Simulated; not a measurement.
Single-point calculation of CH₄O₂Si

System: CH₄O₂Si.
Method: RKS PBE0-D4/def2-TZVPPD.

The geometry is a complex of two molecules. The geometry comes from this level: PBE0-D4/def2-TZVP.

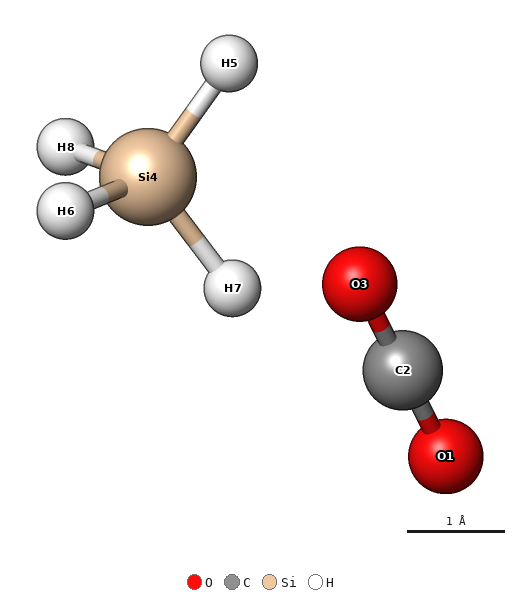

Figure 1. The structure as given in the input (ball-and-stick view, seen at a tilt; atoms are numbered from 1 in the order of the input). Bond lengths as drawn: C–O 1.16 Å and H–Si 1.48 to 1.49 Å.

## Input file
```yaml
crystal:
  periodic: [false, false, false]
  atoms:
    - {symbol: O, position_ang: [-0.373305, -1.270539, -2.761516]}
    - {symbol: C, position_ang: [-0.295796, -0.184639, -2.372251]}
    - {symbol: O, position_ang: [-0.218371, 0.903081, -1.984632]}
    - {symbol: Si, position_ang: [0.177685, 0.115262, 1.424452]}
    - {symbol: H, position_ang: [-0.997149, 1.019521, 1.366043]}
    - {symbol: H, position_ang: [1.403058, 0.854216, 1.032039]}
    - {symbol: H, position_ang: [-0.029853, -1.024328, 0.492434]}
    - {symbol: H, position_ang: [0.333730, -0.412674, 2.803332]}
basis:
  gaussian: {orbitals: "def2-TZVPPD.json"}
hamiltonian: {xc: pbe0, dispersion: d4}
output: {orbitals: {seedname: orbitals}}
```

Machine: 4 threads of Arm Neoverse V2, 23 GiB of memory available, shared host.

Launched with:
```bash
dft run in.yaml --threads 4 --pin off --events-out ev --progress --plain --max-ram 9574MiB
```

## Log
```
Functional definition: PBE0
  name "PBE0"
  cite "Adamo & Barone, J. Chem. Phys. 110, 6158 (1999) doi:10.1063/1.478522"
  cite "Perdew, Burke & Ernzerhof, Phys. Rev. Lett. 77, 3865 (1996) doi:10.1103/PhysRevLett.77.3865"
  parent pbe
  parameter a = 0.25
  parameter kappa = 0.804
  parameter beta = 0.06672455060314922
  exchange = (1 - a)*pbe_x(kappa = kappa, mu = beta*pi^2/3) + a*exact_x
  correlation = pbe_c(beta = beta)
1100 factors; their error is unknown
mean field evaluation 1: about -13063.9746 eV, gradient 4.9e1 eV
mean field evaluation 2: about -13059.9593 eV, gradient 7.0e1 eV
mean field evaluation 4: about -13067.5331 eV, gradient 1.1e0 eV
mean field evaluation 8: about -13067.5349 eV, gradient 1.3e-2 eV
mean field evaluation 16: about -13067.5727 eV, gradient 3.0e-5 eV
mean field -13067.57267440 eV, -480.2244382654 hartree, gradient 3.0e-5 eV, S^2 0.000000; 0 other end points of the search recorded, 0 dependent functions left out
reference -13067.57271740 eV, -480.2244398457 hartree; 20, 20 occupied and 213, 213 virtual orbitals, 1100 factors
Total energy: -13067.66002716 eV, -480.2276484202 hartree
```

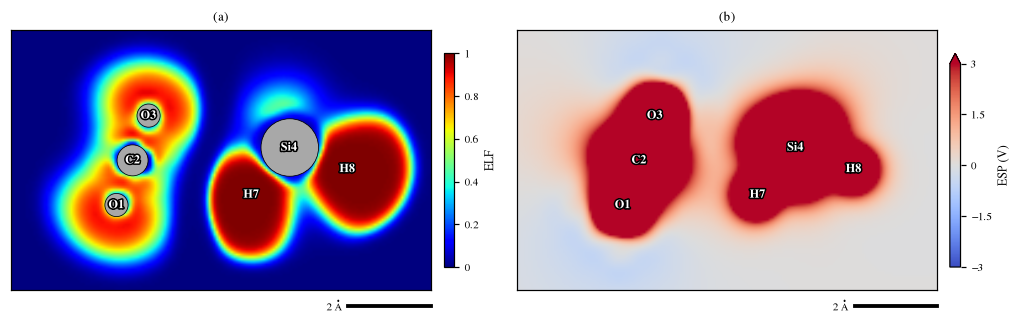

Figure 2. (a) ELF; (b) molecular electrostatic potential on the plane of atoms H7, Si4 and H8. Grey discs, where drawn, cover atomic cores. The section cuts through O, C, Si and H sites. C–O (1.16 Å): the ELF peaks at about 0.85 between the atoms (a multiple bond by its length, whose ELF region spreads away from the axis). Si–H (1.49 Å): the ELF climbs to about 1 towards the hydrogen, as it does in any bond to H.

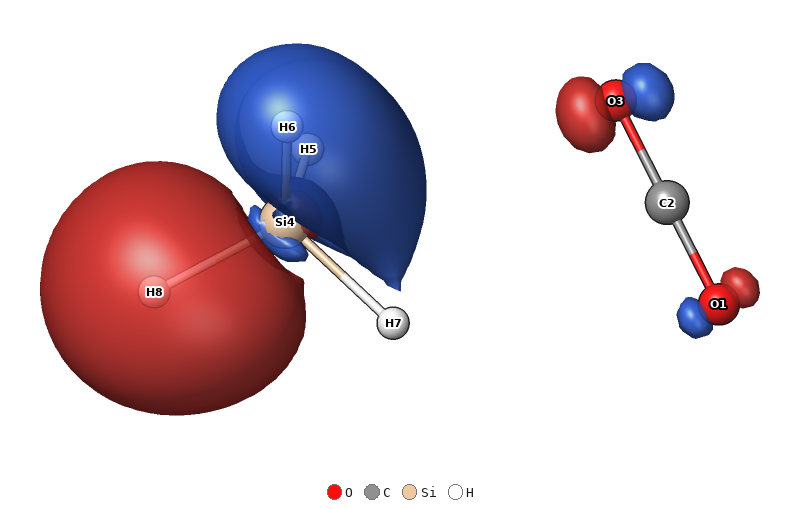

Figure 3. The HOMO at ±0.1 Å⁻³ᐟ² (red and blue are the two phases), seen face on. Its weight (Hirshfeld) is mainly on Si4 (45 %), H8 (35 %), H6 (10 %) and H5 (10 %). Its energy is −9.87 eV.

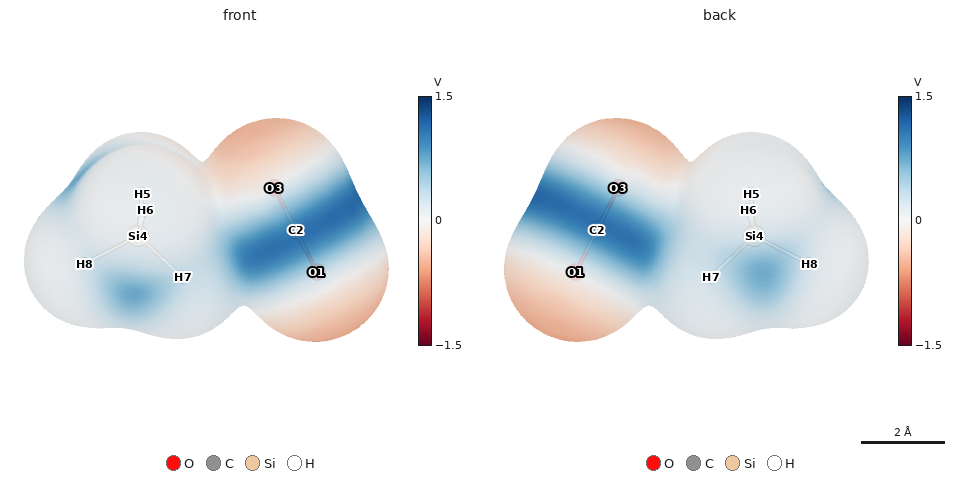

Figure 4. The molecular electrostatic potential painted on the density surface at 0.001 e/bohr³, seen face on and from behind; red is negative and blue positive.

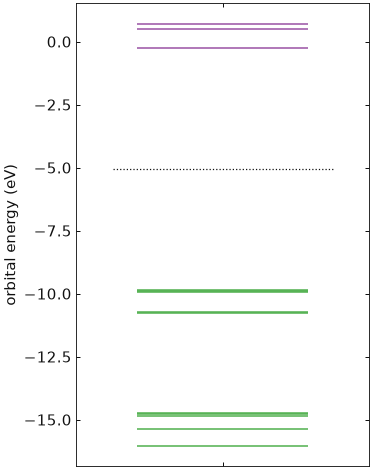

Figure 5. Orbital energies near the frontier; the dotted line parts filled from empty levels, and levels within 0.02 eV of each other stand side by side. Highest filled −9.87 eV, lowest empty −0.25 eV, 9.62 eV apart.

## Key numbers

| quantity | value |
| --- | --- |
| outcome | converged |
| total energy | −13067.6600 eV |
| mean-field energy | −13067.5727 eV |
| dispersion energy | −0.0873 eV |
| SCF solution under orbital rotations | stable |
| HOMO | −9.87 eV |
| LUMO | −0.25 eV |
| wall time | 1.8 s (CPU time 6.5 s) |
| peak memory | 0.45 GiB |
